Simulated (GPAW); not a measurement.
# Dielectric function and optical constants of BiSe

Aim: the dielectric function of BiSe, and the optical constants that follow from it.

Program: GPAW 26.7.0. Level of theory: DFT, RPBE, plane-wave PAW (GPAW data sets), scalar-relativistic, RPA, optical limit. Results are calculated unless marked as measured.

## (1) The structure

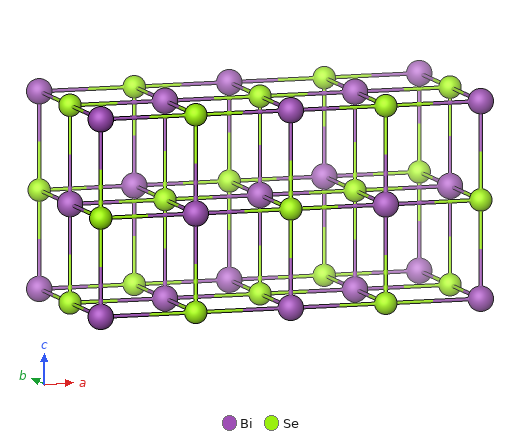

Start, viewed slightly off an axis; bismuth purple, selenium green. 2×1×1 cells are drawn. This picture shows the conventional cell, with its axes. Some periodic images of atoms are drawn too.

Structure file:

```cif
data_structure
_symmetry_space_group_name_H-M 'Fm-3m'
_symmetry_Int_Tables_number 225
_cell_length_a 5.9900
_cell_length_b 5.9900
_cell_length_c 5.9900
_cell_angle_alpha 90.000
_cell_angle_beta 90.000
_cell_angle_gamma 90.000
_cell_volume 214.92
loop_
_atom_site_label
_atom_site_type_symbol
_atom_site_symmetry_multiplicity
_atom_site_Wyckoff_symbol
_atom_site_fract_x
_atom_site_fract_y
_atom_site_fract_z
_atom_site_occupancy
Bi1 Bi 4 a 0.00000 0.00000 0.00000 1
Se1 Se 4 b 0.50000 0.00000 0.00000 1
```

## (2) Bands for the response

At the fixed density, many empty bands are solved on the mesh of the response, since the spectrum sums over them.

This step: DFT, RPBE, plane-wave PAW (GPAW data sets), scalar-relativistic, bands at fixed density (GPAW 26.7.0).

Contents of nscf.py:

```python
from ase.dft.bandgap import bandgap
from gpaw import GPAW, FermiDirac

calc = GPAW('gs.gpw').fixed_density(kpts={'size': (12, 12, 12), 'gamma': True}, nbands=31, convergence={'bands': 25},
                                    occupations=FermiDirac(0.05), txt='nscf.txt')
print('gap (eV)', bandgap(calc, output=None)[0])
print('direct gap (eV)', bandgap(calc, direct=True, output=None)[0])
calc.write('full.gpw', mode='all')
```

The run is started by

```bash
$ OMP_NUM_THREADS=1 python nscf.py
```

Numbers of over 12 decimals in the logs are rounded to 6 here.

Log:

```text
Diagonalizing LCAO Hamiltonian
Converting LCAO to pw mode
convergence criteria:
- Maximum integral of absolute [eigenst]ate change: 4e-08 eV^2 / valence electron
maximum number of iterations: 150

SCF iterations
|iter     |      energy | eigst |  dens |
|iter:   1||             | +2.79 |       |
|iter:   2||             | +1.06 |       |
|iter:   3||             | -0.93 |       |
|iter:   4||             | -2.35 |       |
|iter:   5||             | -3.78 |       |
|iter:   6||             | -4.91 |       |
|iter:   7||             | -6.25 |       |
|iter:   8||             | -7.32 |       |
|iter:   9||             | -8.14c|       |
SCF steps: 9
  __  _  _
 | _ |_)|_||  |
 |__||  | ||/\| - 26.7.0

Versions:
  Python: 3.12.14
  ASE:    3.29.0
  Numpy:  2.5.5
  Scipy:  1.18.1
  Libxc:  7.0.0

Input parameters:
  mode=PW(ecut=450.000000),
  convergence={'bands': 25},
  gpts=array([21, 21, 21]),
  kpts=MonkhorstPack(size=(12, 12, 12), gamma=True),
  maxiter=150,
  nbands=31,
  occupations=Occupations(name='fermi-dirac', width=0.05, fixmagmom=False),
  parallel={},
  xc=XC(name='RPBE')

--- standard output ---
gap (eV) 0.0
direct gap (eV) 0.0
```

It took 41 s on 1 thread of Arm Neoverse V2, shared host; peak memory 0.2 GiB.

## (3) Dielectric function, RPA

Local fields let the induced charge screen the field inside the cell, which as a rule lowers ε, most along directions where the density is uneven.

This step: DFT, RPBE, plane-wave PAW (GPAW data sets), scalar-relativistic, RPA, optical limit (GPAW 26.7.0).

Contents of df.py:

```python
from gpaw.response.df import DielectricFunction

df = DielectricFunction('full.gpw', frequencies={'type': 'nonlinear', 'domega0': 0.03, 'omega2': 8},
                        ecut=30,
                        eta=0.15,
                        nbands=25,
                        rate=0.05,
                        txt='df.txt')
for direction in ['x']:
    df.get_dielectric_function(xc='RPA', direction=direction, filename=f'df_{direction}.csv')
```

The run is started by

```bash
$ OMP_NUM_THREADS=1 python df.py
```

Log:

```text
Using integrator: PointIntegrator
NonLinearFrequencyDescriptor(from 0.000 to 44.848 eV, 451 points)
Nonperiodic BCs:  [False False False]
Using integrator: PointIntegrator
NonLinearFrequencyDescriptor(from 0.000 to 44.848 eV, 451 points)
Nonperiodic BCs:  [False False False]
Using integrator: PointIntegrator

Calculating chi0 body with:
    Ground state adapter containing:
    Number of spins: 1
    Number of kpoints: 1728
    Number of irreducible kpoints: 72
    Number of completely occupied states: 10
    Number of partially occupied states: 13

    Linear response parametrization:
    q_c: [0.0, 0.0, 0.0]
    Number of frequency points: 451
    Planewave cutoff: 30.0
    Number of bands: 25
    Number of planewaves: 15
    Broadening (eta): 0.15

Integrating chi0 body.

Symmetries of q_c:
    Direct symmetries (Uq -> q): 48
    Indirect symmetries (TUq -> q): 0
In total 48 allowed symmetries.

72 groups of equivalent kpoints. 95.833333% reduction.

Integral kind: spectral function

Calculating chi0 optical extensions with:
    Ground state adapter containing:
    Number of spins: 1
    Number of kpoints: 1728
    Number of irreducible kpoints: 72
    Number of completely occupied states: 10
    Number of partially occupied states: 13

    Linear response parametrization:
    Number of frequency points: 451
    Planewave cutoff: 30.0
    Number of bands: 25
    Number of planewaves: 15
    Broadening (eta): 0.15
Integrating chi0 head and wings.

Symmetries of q_c:
    Direct symmetries (Uq -> q): 48
    Indirect symmetries (TUq -> q): 0
In total 48 allowed symmetries.

72 groups of equivalent kpoints. 95.833333% reduction.

Integral kind: spectral function wings

Calculating drude chi0 with:
    Number of frequency points:451
    Plasma frequency decay rate: 0.05 eV

    Ground state adapter containing:
    Number of spins: 1
    Number of kpoints: 1728
    Number of irreducible kpoints: 72
    Number of completely occupied states: 10
    Number of partially occupied states: 13

Symmetries of q_c:
    Direct symmetries (Uq -> q): 48
    Indirect symmetries (TUq -> q): 0
In total 48 allowed symmetries.

72 groups of equivalent kpoints. 95.833333% reduction.

Integral kind: intraband
Plasma frequency:
[[5.8-0.j 0. -0.j 0. -0.j]
 [0. -0.j 5.8-0.j 0. +0.j]
 [0. -0.j 0. +0.j 5.8-0.j]]
```

Elapsed: 10 s, on 1 thread; peak memory 0.23 GiB.

Some rows of df_x.csv (energy; Re and Im without local fields; Re and Im with them):

```text
0.000000, 13586.505705, -0.000000, 13584.845792, -0.000000
0.460735, -96.762768, 188.621371, -97.967153, 187.763980
0.943989, -65.327950, 36.230357, -65.948112, 35.625111
1.451455, -27.791276, 10.901481, -28.328315, 10.690204
1.984998, -8.661951, 6.601362, -9.449857, 6.281618
2.546682, -3.970044, 8.431225, -4.728223, 7.867424
3.138794, -6.270287, 10.474145, -6.371682, 9.747532
3.763875, -5.562062, 5.773756, -5.602565, 5.381861
4.424758, -3.180601, 3.141076, -3.514426, 2.891790
5.124608, -1.400235, 2.332539, -1.850345, 2.095136
5.866977, 0.318979, 2.608427, -0.333390, 2.105879
6.655862, 1.161334, 3.717009, 0.446069, 2.555895
7.495775, 0.966747, 4.806927, 0.774951, 2.963802
8.391833, -1.563789, 4.162078, -0.517103, 3.289210
9.349861, -1.608440, 2.275928, -1.033579, 2.043950
10.376517, -1.128185, 1.570421, -0.795523, 1.437920
11.479449, -0.709428, 1.485372, -0.297495, 1.188543
12.667487, -0.562887, 0.976589, -0.228709, 0.872576
13.950874, -0.410697, 0.810798, -0.040497, 0.799950
15.341572, -0.278200, 0.549828, -0.059116, 0.702585
16.853625, -0.023721, 0.401162, 0.225441, 0.415862
```

Sum at mesh points, not converged in k. The Im ε, E ∥ x by photon energy; read off at these points:

| photon energy (eV) | Im ε, E ∥ x |
| --- | --- |
| 1 | 31.8 |
| 2 | 6.33 |
| 3 | 11.1 |
| 4 | 4.29 |
| 5 | 2.24 |
| 6 | 2.06 |
| 7 | 2.69 |
| 8 | 3.93 |
| 9 | 2.47 |
| 10 | 1.41 |
| 11 | 1.25 |
| 12 | 1.12 |
| 13 | 1.03 |
| 14 | 0.800 |
| 15 | 0.725 |
| 16 | 0.480 |
| 17 | 0.415 |

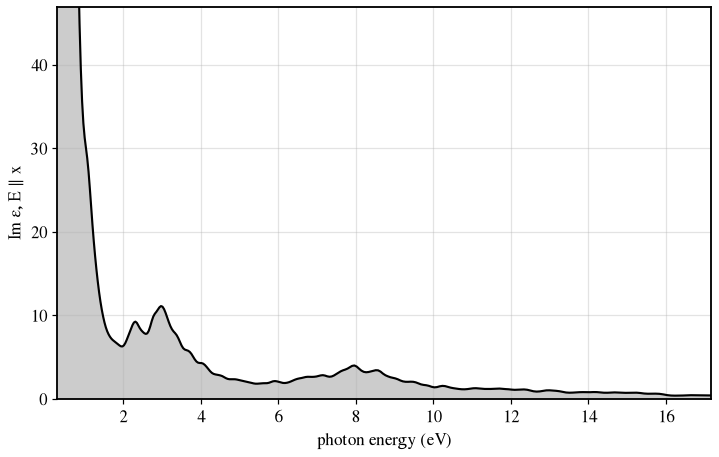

Im ε, E ∥ x against photon energy. Below 1 eV the curve runs off the scale.

Values under 1 per cm are given as 1; sum at mesh points, not converged in k. The absorption coefficient, E ∥ x by photon energy:

| photon energy (eV) | absorption coefficient, E ∥ x (1/cm) |
| --- | --- |
| 1.01 | 7.9e5 |
| 1.99 | 6.5e5 |
| 3.02 | 9.0e5 |
| 3.98 | 9.5e5 |
| 4.98 | 8.2e5 |
| 6.02 | 6.7e5 |
| 6.99 | 7.5e5 |
| 8.03 | 1.2e6 |
| 9.02 | 1.3e6 |
| 10.03 | 1.1e6 |
| 11.03 | 1.0e6 |
| 12.02 | 1.0e6 |
| 13.00 | 1.0e6 |
| 14.04 | 9.1e5 |
| 14.96 | 9.1e5 |
| 16.03 | 8.1e5 |
| 16.96 | 5.9e5 |

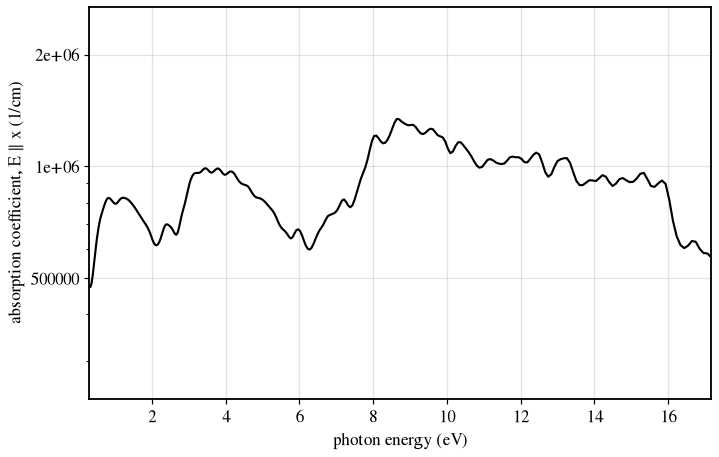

Absorption coefficient, E ∥ x, plotted against photon energy.

Sum at mesh points, not converged in k. Im ε, E ∥ x against photon energy; read off at these points:

| photon energy (eV) | without local fields | with local fields |
| --- | --- | --- |
| 1 | 32.5 | 31.8 |
| 2 | 6.66 | 6.33 |
| 3 | 12.0 | 11.1 |
| 4 | 4.57 | 4.29 |
| 5 | 2.50 | 2.24 |
| 6 | 2.54 | 2.06 |
| 7 | 4.00 | 2.69 |
| 8 | 5.09 | 3.93 |
| 9 | 2.67 | 2.47 |
| 10 | 1.56 | 1.41 |
| 11 | 1.57 | 1.25 |
| 12 | 1.27 | 1.12 |
| 13 | 1.03 | 1.03 |
| 14 | 0.812 | 0.800 |
| 15 | 0.607 | 0.725 |
| 16 | 0.379 | 0.480 |
| 17 | 0.397 | 0.415 |

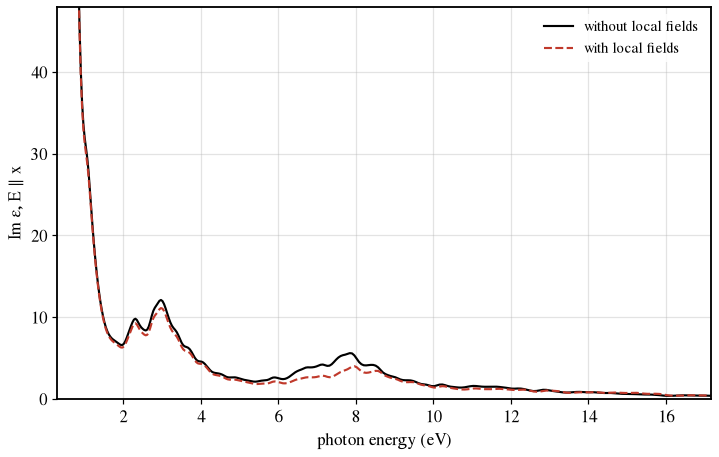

Im ε, E ∥ x against photon energy. Below 1 eV the curve runs off the scale.

The loss function −Im 1/ε at q → 0, E ∥ x has structure finer than the step of the table below, so its rows give means over 1 eV, whole bins alone (the curve runs from 0.305 to 17.2 eV). Peaks (eV: height): 16.1: 2.48.

Sum at mesh points, not converged in k. Loss function −Im 1/ε at q → 0, E ∥ x against energy loss; means over each step:

| energy loss (eV) | loss function −Im 1/ε at q → 0, E ∥ x |
| --- | --- |
| 1 | 0.00747 |
| 2 | 0.0513 |
| 3 | 0.0842 |
| 4 | 0.105 |
| 5 | 0.254 |
| 6 | 0.472 |
| 7 | 0.364 |
| 8 | 0.281 |
| 9 | 0.327 |
| 10 | 0.489 |
| 11 | 0.727 |
| 12 | 0.814 |
| 13 | 1.03 |
| 14 | 1.27 |
| 15 | 1.37 |
| 16 | 1.98 |

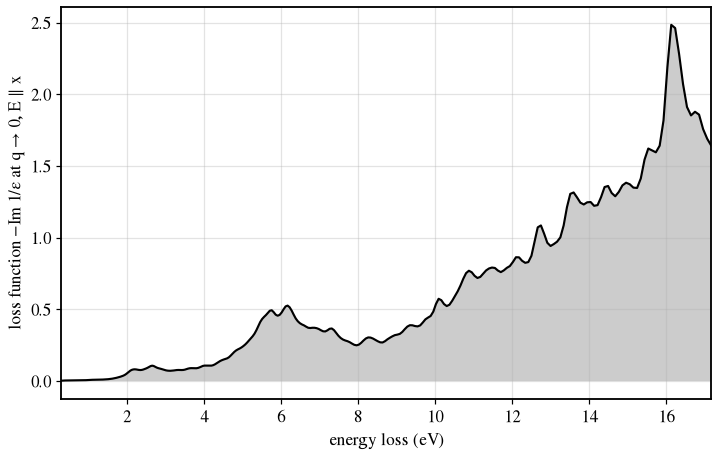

Loss function −Im 1/ε at q → 0, E ∥ x against energy loss.

Sum at mesh points, not converged in k. Reflectivity at normal incidence, E ∥ x against photon energy; read off at these points:

| photon energy (eV) | reflectivity at normal incidence, E ∥ x (%) |
| --- | --- |
| 1.0 | 88.5 |
| 2.0 | 71.5 |
| 3.0 | 54.8 |
| 3.8 | 62.2 |
| 4.0 | 60.1 |
| 5.0 | 48.9 |
| 6.0 | 24.9 |
| 7.0 | 19.3 |
| 8.0 | 29.8 |
| 9.0 | 36.7 |
| 9.7 | 37.7 |
| 10.0 | 35.7 |
| 11.0 | 25.0 |
| 12.0 | 25.1 |
| 13.0 | 21.9 |
| 14.0 | 18.4 |
| 15.0 | 17.4 |
| 16.0 | 23.2 |
| 17.0 | 9.78 |

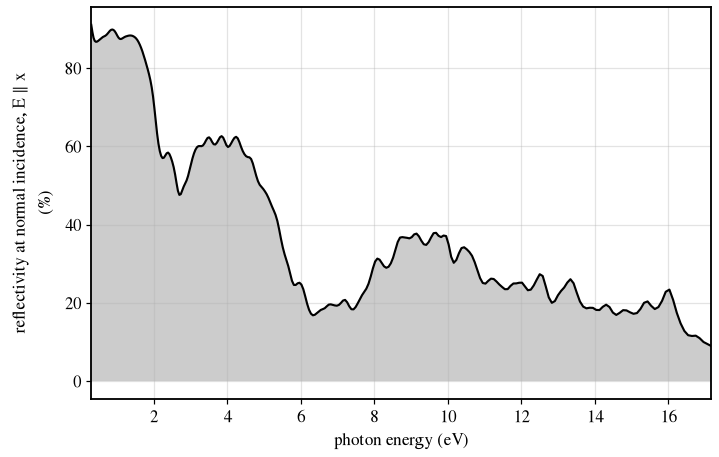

Reflectivity at normal incidence, E ∥ x against photon energy.

From ε follow the optical constants at some laser and lamp lines:

| wavelength (nm) | n | k | R (%) | 1/α |
| --- | --- | --- | --- | --- |
| 800 | 0.88 | 4.916 | 87.3 | 13 nm |
| 633 | 0.95 | 3.323 | 74.5 | 15 nm |
| 405 | 1.79 | 2.982 | 57.0 | 11 nm |
| 365 | 1.32 | 2.852 | 61.0 | 10 nm |
| 308 | 0.92 | 2.336 | 59.8 | 10 nm |
| 248 | 0.70 | 1.606 | 48.9 | 12 nm |
| 193 | 1.17 | 0.973 | 17.2 | 16 nm |

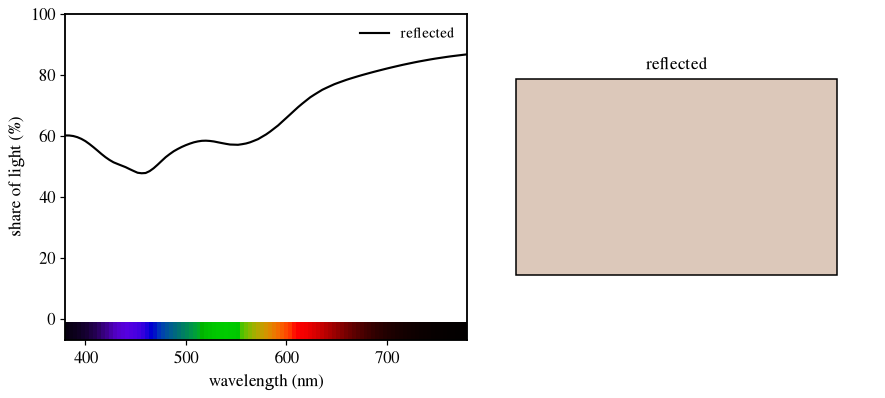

Light reflected across the visible range, with the colour that it makes of daylight (sRGB).

A polished face would reflect 60 % of daylight and look faintly orange (CIE x = 0.340, y = 0.345 under D65).

## (4) Summary of results

In words: At this level (RPBE, RPA) BiSe is a metal. The mesh is too coarse to trust the carriers' weight, the reflectivity or the colour to better than tens of per cent. A polished face would reflect 60 % of daylight and look faintly orange (CIE x = 0.340, y = 0.345 under D65). The carriers' damping of 0.05 eV is typed, not computed; it shapes the response at the lowest energies. Spin-orbit coupling is left out although heavy atoms are present. The curves end at 17 eV, about where the summed bands run out. GPAW's carrier term has the form −ωp²/(ω + i·rate)², which damps like twice the rate and fails at low energy, so the curves leave the lowest energies out. The sum runs over mesh points 0.15 Å⁻¹ apart with no interpolation, so peaks are partly noise of the mesh, and the Drude plasma energy, a sum over the Fermi surface, isn't converged.

[Machine, clock and banner lines and Python warnings are left out of the logs.]

[Logs are printed without paths, hosts, clocks, repeated set-up lines and the standing remarks that a program may print on its own settings, such as how far it seeks lower states.]

[Hosts, paths, dates, database ids (printed as entryN), source tags and the programs' standing remarks are cut or masked in the printed files.]
